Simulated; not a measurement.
# Bands by layer and vacuum level of the (110) face of bcc K (4-atom slab), part 2 of 3

How far below the vacuum do the levels of the (110) face of bcc K (4-atom slab) lie, and where along the normal do they sit?

DFT, PBEsol, plane-wave PAW, default files, scalar-relativistic.

So far: Set-up; Relaxing the atoms.

### Step 3. Layer-resolved bands, DOS and potential

This is the main run. States are solved along the surface zone's path and weighed by where they lie along the normal, since photoemission sees the top layers.

input.yaml reads:

```yaml
crystal:
  lattice:
    - [4.5249827348, 0.0, 0.0]
    - [-6.033310313, 4.2661946354, 0.0]
    - [0.0, 0.0, 24.0838987951]
  atoms:
    - { symbol: K, position: [1.0, 1.0, 0.730110143] }
    - { symbol: K, position: [1.0, 0.5, 0.576703381] }
    - { symbol: K, position: [1.0, 1.0, 0.423296619] }
    - { symbol: K, position: [1.0, 0.5, 0.269889857] }
kpoints:
  mp_grid: { grid: [14, 14, 1] }
scf:
  occupations: { method: fermi_dirac, width: 0.05 }
  n_extra_bands: 16
hamiltonian:
  xc: pbesol
  pseudopotentials: { kind: paw }
output:
  forces: true
  write_potential: true
  volumetric_format: []
  efg: { contact_densities: true }
  dos:
    projected: true
    de: 0.05
    e_range: [-30, 12]
    method: { smearing: { sigma: 0.15, scheme: gaussian } }
  eigenstates:
    kpoints:
      - [0.5, 0.0, 0.0]
      - [0.45833333, 0.0, 0.0]
      - [0.41666667, 0.0, 0.0]
      - [0.375, 0.0, 0.0]
      - [0.33333333, 0.0, 0.0]
      - [0.29166667, 0.0, 0.0]
      # [... 32 more points ...]
      - [0.05, 0.05, 0.0]
      - [0.025, 0.025, 0.0]
    e_range: [-8.0, 4.0]
    unfold:
      supercell_matrix: [[1, 0, 0], [0, 1, 0], [0, 0, 1]]
      layers:
        axis: 3
        edges: [0.103804, 0.346593, 0.423297, 0.576703, 0.653407, 0.896196]
```

On the command line:

```sh
$ dft run input.yaml --threads 4 --pin off --max-ram 10240MiB --backend cpu --events-out ev --progress --plain --runs-dir out
```

Numbers of over 12 decimals in the logs are rounded to 6 here.

What it wrote:

```text
[...]
Crystal: 4 atoms, lattice volume = 464.927 Å³
Basis set: ecut = 420 eV, 9121 PW (Γ), exchange–correlation on 64×100×324 points (8 copies of the dense FFT grid, shifted against one another)
Bands: 34, of which v1, the nominal top of the filled ones, is band 18 counted from 1 (17 counted from 0)
Symmetry: 8 space group operations
[...]
k-points: 57 of 196
[...]
SCF iter   1: F=—  HF=-6063.844280 eV  |F-HF|=—  |Δ(HF+E_count)|=         —  Δρ=1.17e-3  dr2=1.62e-1  ethr=1.77e-3  ⟨swp⟩=8.1  Hψ=11192  notcnv=0  defer=132
[...]
SCF iter   7: F=-6063.833395 eV  HF=-6063.833395 eV  |F-HF|=5.28e-9  |Δ(HF+E_count)|=   3.48e-8  Δρ=1.25e-6  dr2=1.78e-8  ethr=2.78e-10  ⟨swp⟩=19.5  Hψ=15121  notcnv=0
SCF 1 converged in 7 iterations: F = -6063.833395 eV  dr2 = 1.78e-8
[...]
NSCF: frozen V_eff on 40 k-points
[...]
SCF converged after 7 iterations
Free energy (F): -6063.833395 eV
[...]
Internal energy: -6063.806317 eV  (E = F + TS)
E sigma→0 (E₀):  -6063.819856 eV
Entropy (-TS):   -0.027078 eV (-6.769 meV/atom)
Fermi energy:    0.266778 eV
[...]
--- Forces (eV/Å), atoms counted from 1 ---
  atom   1  K     -0.00000000     0.00000000    -0.01365674
  atom   2  K      0.00000000    -0.00000000     0.00962111
  atom   3  K     -0.00000000     0.00000000    -0.00962111
  atom   4  K      0.00000000    -0.00000000     0.01365674
  max |Σ_I F_I| component: 1.73e-18 eV/Å
--- PAW observables at the nuclei: V_zz in 10²¹ V/m², potentials from the cell's mean, atoms counted from 1 ---
  atom   1  K  V_zz =    +0.597258   η = 0.2147   by run symmetry: allowed
            electrostatic potential = -2056.385239 V   contact ρ = 34669.807757 e/Å³
  atom   2  K  V_zz =    -0.111910   η = 0.1666   by run symmetry: allowed
            electrostatic potential = -2056.615943 V   contact ρ = 34669.449616 e/Å³
  atom   3  K  V_zz =    -0.111910   η = 0.1666   by run symmetry: allowed
            electrostatic potential = -2056.615943 V   contact ρ = 34669.449616 e/Å³
  atom   4  K  V_zz =    +0.597258   η = 0.2147   by run symmetry: allowed
            electrostatic potential = -2056.385239 V   contact ρ = 34669.807757 e/Å³
--- Band table (eV; the first three rows and the last of 57) ---
  k-point 0: bands = [... 14 lower, -15.2059, -15.2059, -1.8013, -1.4275, -0.8034, -0.0131, 0.8937, 1.5635, ... 12 higher]
  k-point 1: bands = [... 14 lower, -15.2074, -15.2072, -1.7528, -1.3799, -0.7570, 0.0322, 0.9236, 1.6007, ... 12 higher]
  k-point 2: bands = [... 14 lower, -15.2106, -15.2090, -1.6085, -1.2386, -0.6194, 0.1661, 1.0128, 1.7095, ... 12 higher]
  k-point 56: bands = [... 14 lower, -15.2392, -15.2145, 0.8487, 1.0342, 1.2153, 1.2273, 1.5870, 1.6900, ... 12 higher]
```

It took 22 s on 4 threads of Intel Xeon Platinum 8488C (Sapphire Rapids), shared host; peak memory 1.3 GiB; 82 s of CPU time.

This step gave:

```yaml
free_energy: -6063.8334 eV
smearing_term_ts: 0.02708 eV
fermi_energy: 0.2668 eV
zero_of_energy: Fermi level
share_of_occupied_states_in_no_projected_shell: 0.0047 of the occupied states in the window
dos_at_the_fermi_level: 3.326 states/eV/cell
work_function_upper_face: 2.417 eV
work_function_lower_face: 2.417 eV
```

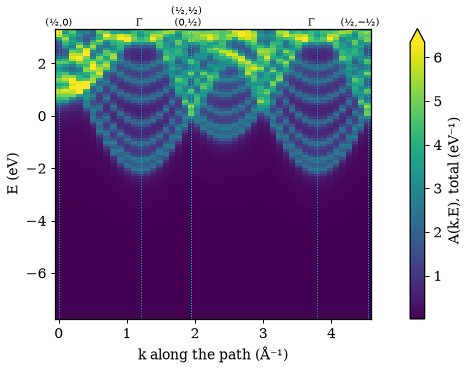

A(k,E), total over k along the path and E. Zero: Fermi level.

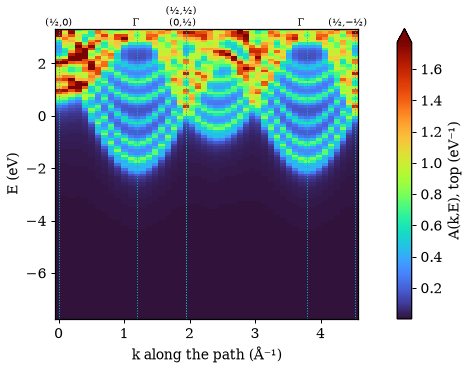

A(k,E), top over k along the path and E. Zero: Fermi level.

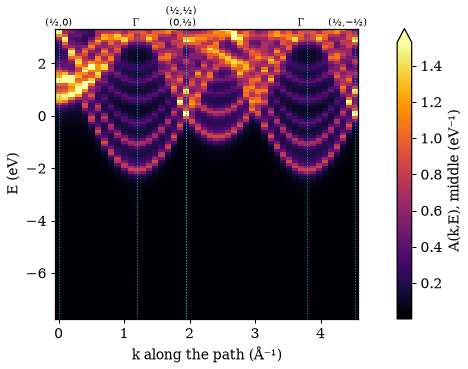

A(k,E), middle over k along the path and E. Zero: Fermi level.

Peaks of A(k,E) at the labelled points: for each region the eleven nearest the zero at most, each over 6 % of that point's highest, and the highest may be left out; weight and spread sum the levels within three half widths or 0.3 eV, so near peaks share levels. Peaks of the spectral function, the first 40 of 86 rows:

```
point  weight on  E (eV)  A (1/eV)  weight near the peak  rms spread of levels (eV)
(½,0)      total    0.94     6.133                     5                      0.245
(½,0)      total    1.38      5.25                     5                      0.273
(½,0)      total    2.02     4.824                     3                      0.182
(½,0)      total    3.26     8.709                     7                      0.159
(½,0)        top    0.96     1.686                 1.123                      0.217
(½,0)        top     1.4     1.419                 0.999                      0.243
(½,0)        top    2.04      1.84                 0.989                      0.144
(½,0)        top    3.24     2.289                 1.795                      0.163
(½,0)     middle    0.74     1.421                 0.911                      0.128
(½,0)     middle    1.36     1.623                 1.148                      0.206
    Γ      total   -2.06     2.507                     2                      0.187
    Γ      total    -1.7     2.586                     2                      0.187
    Γ      total   -1.08     2.396                     1                          0
    Γ      total   -0.28      2.34                     1                          0
    Γ      total    0.62     2.374                     1                          0
    Γ      total     1.3     2.478                     1                          0
    Γ      total    1.84     2.469                     1                          0
    Γ      total     2.9     4.543                     3                      0.167
    Γ      total    3.26     3.963                     4                      0.228
    Γ        top   -2.04      0.45                 0.491                      0.172
    Γ        top    -1.7     0.817                 0.491                      0.172
    Γ        top   -1.08     0.759                 0.322                          0
    Γ        top   -0.28     0.601                 0.253                          0
    Γ        top    0.62      0.73                 0.311                          0
    Γ        top     1.3      0.79                 0.332                          0
    Γ        top    1.84     0.494                 0.186                          0
    Γ        top     2.9     0.987                 0.605                      0.161
    Γ     middle   -2.06     0.848                 0.432                      0.118
    Γ     middle   -1.08     0.703                 0.312                          0
    Γ     middle   -0.28     0.404                 0.169                          0
    Γ     middle    0.62     0.374                 0.156                          0
    Γ     middle     1.3      0.39                 0.159                          0
    Γ     middle    1.84     0.286                 0.107                          0
    Γ     middle    2.94     0.763                 0.619                      0.165
    Γ     middle    3.22     0.906                 0.694                      0.187
(0,½)      total    0.08     5.308                     4                      0.152
(0,½)      total    0.36     5.485                     4                      0.152
(0,½)      total    0.94     4.967                     2                          0
(0,½)      total    1.62     5.015                     2                          0
(0,½)      total    2.08     4.972                     2                          0
```

The DOS has structure finer than the step of the table below, so its rows give means over 2 eV, whole bins alone (the curve runs from -17.7 to 3.67 eV). Peaks (eV: height): total -15.6: 52.7, 3.2: 10.7; K 4s -0.1: 3.18; K 4p* 3.2: 10.4; K 3p -15.6: 52.6.

* holds the states left over by the projection beside any projected weight of its own. Table of DOS by E, zero at the Fermi level; means over each step; values in states/eV/cell:

```
E (eV)   total    K 4s   K 4p*    K 3p
   -16    12.0  0.0215       0    12.0
   -14  7.9e-5       0       0  7.8e-5
   -12       0       0       0       0
   -10       0       0       0       0
    -8       0       0       0       0
    -6       0       0       0       0
    -4       0       0       0       0
    -2   0.683   0.671  0.0117       0
     0    3.35    2.48   0.873       0
     2    6.83   0.505    6.32       0
```

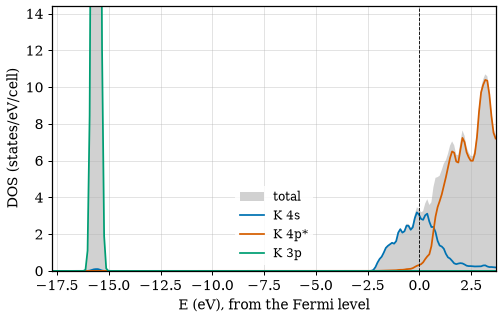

DOS against E. The peaks of deep states run off the scale.

Sums over each group's atoms; a table of it gives point samples, which can step over narrow peaks. The DOS of the group by E, zero at the Fermi level; 7 of 8 lines; values in states/eV:

```
E (eV)  layer 1: K 4s  other layers: K 4s  layer 2: K 4s  layer 3: K 4s  layer 1: K 3p  layer 2: K 3p  layer 3: K 3p
   -16        0.00370             0.00370        0.00270        0.00270          0.291         9.5e-4         9.5e-4
   -14              0                   0              0              0              0              0              0
   -12              0                   0              0              0              0              0              0
   -10              0                   0              0              0              0              0              0
    -8              0                   0              0              0              0              0              0
    -6              0                   0              0              0              0              0              0
    -4              0                   0              0              0              0              0              0
    -2         0.0687              0.0687          0.169          0.169              0              0              0
     0          0.726               0.726          0.775          0.775              0              0              0
     2          0.109               0.109         0.0901         0.0901              0              0              0
```

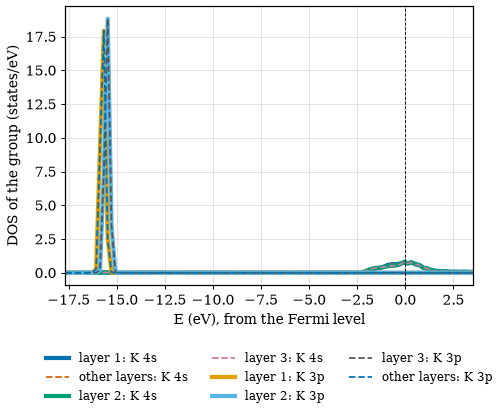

DOS of the group against E.

Simulated valence spectra by photon energy, shown to 13 eV, since a deeper line would dwarf them at some energies; the 100 % can be that line's tail at the edge; this run's widths, added to any smearing of the DOS itself: Gaussian 0.35 eV, Lorentzian 0.2 eV plus 0.05 an eV of depth. The intensity by binding energy, zero at the Fermi level; values in % of the maximum within 13 eV:

```
binding energy (eV)  21.2 eV  40.8 eV  600 eV  1486.7 eV  8047.8 eV
                  0     64.3     43.9    19.9       34.1       64.6
                  2     23.2     17.9    10.0       15.4       25.5
                  4    0.765     5.93    5.56       5.72       3.20
                  6    0.264     8.11    7.88       7.92       3.81
                  8    0.134     12.7    12.5       12.5       5.78
                 10   0.0811     23.2    22.9       22.8       10.5
                 12        -     55.2    54.8       54.8       25.0
```

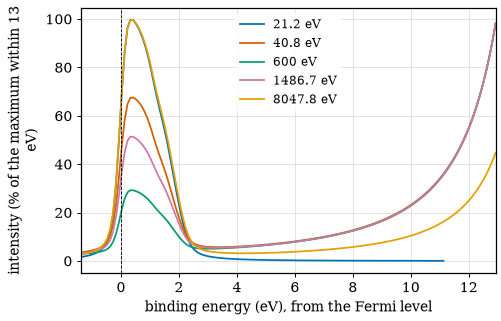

Intensity against binding energy.

Maxima picked by a test of local sharpness, so broad peaks and shoulders can be missing; peaks within 0.45 eV of a curve's cut are left out. Valence peaks, by row:

```
photon energy (eV)  binding energy (eV)  height (% of the maximum within 13 eV)  main shell  its share (%)
              21.2                 0.35                                     100        K 4s          98.04
              40.8                15.65                                    2673        K 3p          99.97
              40.8                  0.4                                   67.68        K 4s          94.06
               600                 15.6                                    2609        K 3p          99.99
               600                 0.35                                   29.34        K 4s          87.42
              1487                 15.6                                    2603        K 3p          99.98
              1487                 0.35                                   51.52        K 4s          92.85
              8048                 15.6                                    1183        K 3p           99.9
              8048                 0.35                                     100        K 4s          98.32
```

The planar mean, electrostatic potential oscillates, so the rows of the table below give means over windows of 2 Å about each position, cut where the curve ends. Its maxima inside the range that stand out by 2 % of the span (Å: eV): 8.3: 1.90, 12.0: 1.89, 15.8: 1.90. Its minima: 6.5: -4.87, 10.3: -4.75, 13.8: -4.75, 17.5: -4.87.

From the Fermi level. The planar mean, electrostatic potential by z; means over each step:

```
z (Å)  planar mean, electrostatic potential (eV)
    0                                       2.42
    2                                       2.40
    4                                       2.06
    6                                      -2.13
    8                                      0.960
   10                                      -2.35
   12                                       1.28
   14                                      -2.39
   16                                       1.10
   18                                      -2.28
   20                                       2.02
   22                                       2.40
```

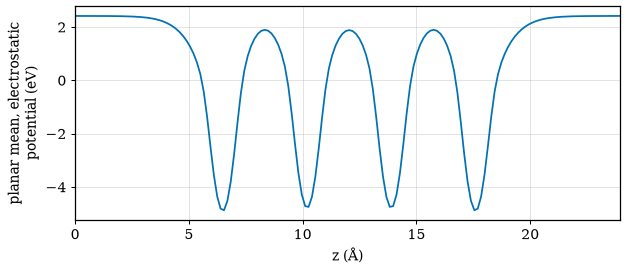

Planar mean, electrostatic potential against z.

Window up to 3.7 eV. Shell moments, by row:

```
element  shell  occupied states an atom  centre of occupied part (eV)  rms width of occupied part (eV)  centre up to the window's top (eV)  rms width up to the window's top (eV)
      K     4s                   0.9681                       -0.9705                            1.647                            -0.05308                                  1.624
      K     3p                    5.989                        -15.61                           0.1548                              -15.61                                 0.1548
      K    4p*                  0.04084                       -0.4808                           0.4523                               2.353                                  0.912
```

Broadened DOS, unweighted empty DOS against E, zero at the Fermi level; read off at these points:

```
E (eV)  broadened DOS, unweighted empty DOS (states/eV/cell)
 -0.93                                                4.1e-5
 -0.62                                               0.00711
 -0.33                                                 0.226
 -0.03                                                  1.53
  0.28                                                  3.24
  0.57                                                  4.16
  0.88                                                  5.03
  1.27                                                  6.08
  1.57                                                  6.62
  1.88                                                  6.80
  2.17                                                  6.92
  2.48                                                  6.75
  2.77                                                  7.96
  3.08                                                  9.68
```

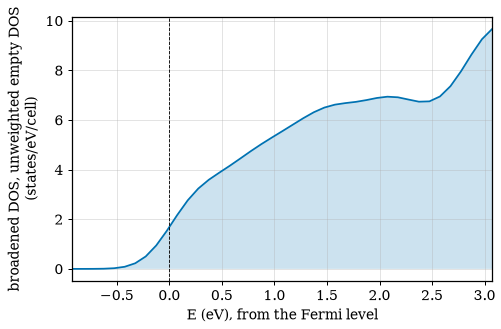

Broadened DOS, unweighted empty DOS, plotted against E.

Recipe: projected DOS times atomic cross section and asymmetry factor (unpolarised light, 60° from the beam), occupied states only, Fermi edge at 300 K, a Lorentzian width of 0.2 eV growing by 0.05 eV per eV of binding energy, and a resolution of 0.35 eV. Each atom is damped by exp[−depth/(λ cos θ)], θ = 30° from the normal, λ from the universal curve. Curves are cut 10 eV under the photon energy, above any shell that the free atom's threshold puts out of reach, or at the lower edge of the window: 11.2 eV at 21.2 eV, 17.8 eV at 40.8 eV, 17.8 eV at 600 eV, 17.8 eV at 1486.7 eV and 17.8 eV at 8047.8 eV. A star in tables and legends marks shells that hold the states left over by the projection (0.5 % of the filled ones), a stand-in for orbitals that the files don't project on. Matrix elements of the solid and inelastic losses aren't modelled, nor non-dipole terms, which matter above 3 keV.

How the area divides among the shells (%):

```
shell  21.2 eV  40.8 eV  600 eV  1486.7 eV  8047.8 eV
 K 4s     98.6      2.3     1.0        1.8        7.8
 K 3p      0.0     97.6    99.0       98.1       92.2
```

Cross sections used, in Mb an electron:

```
shell  21.2 eV  40.8 eV  600 eV  1486.7 eV  8047.8 eV
 K 4s    0.052    0.026  5.4e-4     9.0e-5     1.6e-6
 K 3p        -     0.19  0.0091     8.2e-4     3.4e-6
```

Regions along c: top from 15.7 to 21.6 Å, middle from 10.2 to 13.9 Å. The middle region lies between layers and holds no atom.

States with weight above 0.08 nearest the zero at (½,0) of the zone, within the window kept, -2.1 to 3.3 eV (levels that the program groups as degenerate share a row):

```
E (eV)  weight, total  weight, top  weight, middle
  0.58           1.00         0.15            0.39
  0.77           1.00         0.14            0.40
  0.95           1.00         0.34            0.07
  0.96           1.00         0.29            0.06
  1.32           1.00         0.21            0.46
  1.42           1.00         0.34            0.23
  1.66           1.00         0.16            0.33
  2.00           1.00         0.42            0.03
  2.07           1.00         0.40            0.06
  3.07           1.00         0.33            0.15
```

States with weight above 0.08 nearest the zero at Γ of the zone, within the window kept, -2.1 to 3.3 eV (levels that the program groups as degenerate share a row):

```
E (eV)  weight, total  weight, top  weight, middle
 -2.07           1.00         0.15            0.38
 -1.69           1.00         0.34            0.05
 -1.07           1.00         0.32            0.31
 -0.28           1.00         0.25            0.17
  0.63           1.00         0.31            0.16
  1.30           1.00         0.33            0.16
  1.84           1.00         0.19            0.11
  2.84           1.00         0.18            0.08
  2.93           1.00         0.24            0.22
  3.23           1.00         0.19            0.32
```

States with weight above 0.08 nearest the zero at (0,½) of the zone, within the window kept, -2.1 to 3.3 eV (levels that the program groups as degenerate share a row):

```
E (eV)  weight, total  weight, top  weight, middle
  0.07           2.00         0.29            0.80
  0.38           2.00         0.63            0.11
  0.94           2.00         0.61            0.68
  1.61           2.00         0.66            0.23
  2.09           2.00         0.60            0.31
  2.89           2.00         0.36            0.70
  3.18           2.00         0.72            0.15
```

States with weight above 0.08 nearest the zero at (½,½) of the zone, within the window kept, -2.1 to 3.3 eV (levels that the program groups as degenerate share a row):

```
E (eV)  weight, total  weight, top  weight, middle
  0.07           2.00         0.29            0.80
  0.38           2.00         0.63            0.11
  0.94           2.00         0.61            0.68
  1.61           2.00         0.66            0.23
  2.09           2.00         0.60            0.31
  2.89           2.00         0.36            0.70
  3.18           2.00         0.72            0.15
```

The largest force component on a free atom is 0.014 eV/Å, so the atoms are at rest for these settings too. At the Fermi level the DOS is 3.33 states/eV a cell, and on the broadened curves K 4s holds 90 % of the total there.

[end of part 2 of 3]

[Logs are printed without paths, hosts, clocks, repeated set-up lines and the standing remarks that a program may print on its own settings, such as how far it seeks lower states.]

[Hosts, paths, dates, database ids (printed as entryN), source tags and the programs' standing remarks are cut or masked in the printed files.]

[Maps of the electrostatic potential energy from the program leave out the sawtooth potential of an applied field or a dipole correction, so their vacuum need not be flat; work functions include it.]
